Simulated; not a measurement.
# BeTe: Seebeck coefficient, conductivity and power factor with electrons

BeTe (space group P6₃mc, No. 186), with a = 3.911 Å and c = 6.463 Å, at 300 K. Bands from the unnamed code (LDA, 18 × 18 × 10 k-points) were interpolated to a fine mesh. Transport follows from them with one relaxation time τ for all states and with bands that stay as they are when carriers are added.

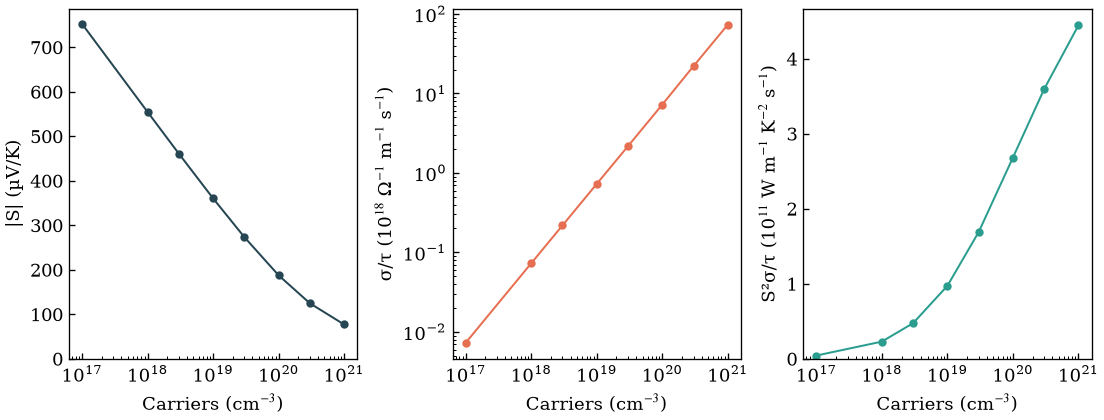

More electrons conduct better but lower |S|; S²σ weighs the two. Here S²σ/τ still rises at 10²¹ cm⁻³, the heaviest doping shown, where |S| is 77 µV/K. To turn this into a power factor one needs τ, which these bands don't give: with τ = 10 fs it would be 44 µW cm⁻¹ K⁻². Dopants may not dissolve in such amounts. The runs have no spin–orbit coupling. This is not the usual form of BeTe, which has the space group F4̄3m.

Unless a measurement is named, the values are calculated.

Measured cost of this study's runs, whether or not they are used above (unnamed code, LDA, BeTe, 4 atoms, cutoff 420 eV), all on 2 threads of Arm Neoverse V2, shared host:

| run | k-mesh | dense mesh | runs | wall time |
| --- | --- | --- | --- | --- |
| SCF | 6×6×4 | – | 1 | 2.2 s |
| cell relaxation | 9×9×4 | – | 2 | 13 to 18 s each |
| SCF, dense-mesh levels and bands, from a saved state | 9×9×4 | 18×18×10 | 1 | 25 s |
| SCF and states at listed k-points, from a saved state | 9×9×4 | – | 1 | 22 s |
